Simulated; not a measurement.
# The band structure of Cu₃N by PBEsol, LDA and r²SCAN

Cu₃N (space group Pm3̄m, No. 221); a = 3.807 Å. The same cell and path were run with PBEsol, LDA and r²SCAN. Each set has its zero at its own valence-band top.

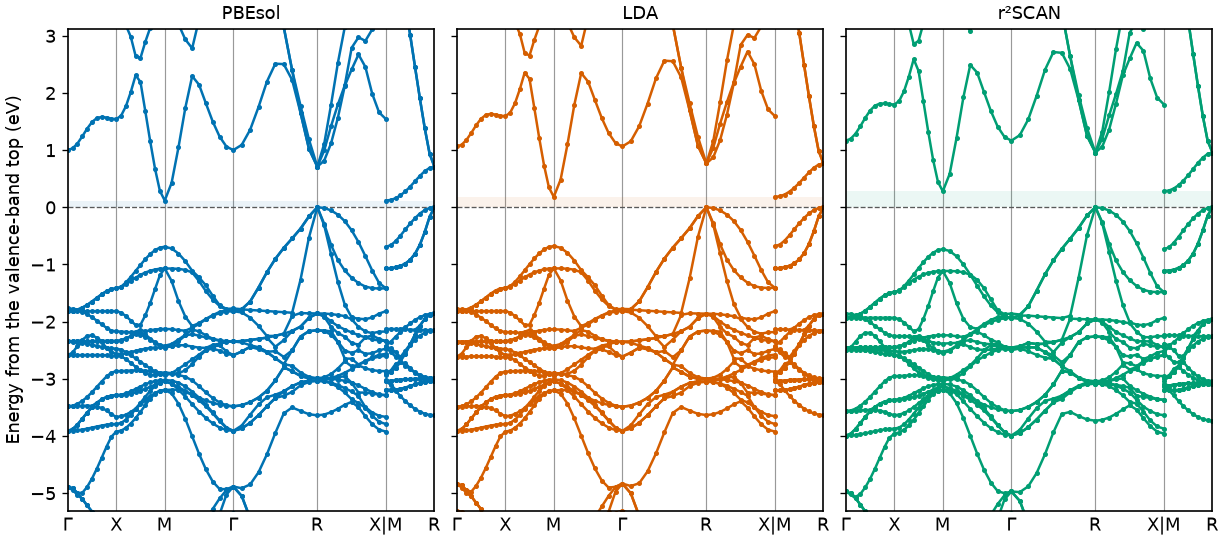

| functional | gap on the path (eV) | smallest vertical gap (eV) | valence top | conduction bottom |
| --- | --- | --- | --- | --- |
| PBEsol | 0.12 | 0.65 | R | M |
| LDA | 0.18 | 0.71 | R | M |
| r²SCAN | 0.28 | 0.85 | R | M |

r²SCAN gives the widest gap on this path, 0.28 eV, and PBEsol the narrowest, 0.12 eV: 0.16 eV apart. Both band edges stay at the same points.

Values given without a source come from calculations.

Measured cost of the runs behind these results (SCF, optical response and bands, Cu3N, 4 atoms, k-mesh 6×6×6, dense mesh 10×10×10), all on 4 threads of Arm Neoverse V1, shared host:

| level | cutoff | wall time |
| --- | --- | --- |
| PBEsol | 420 eV | 25 s |
| LDA | 420 eV | 25 s |
| r2SCAN | 500 eV | 40 s |
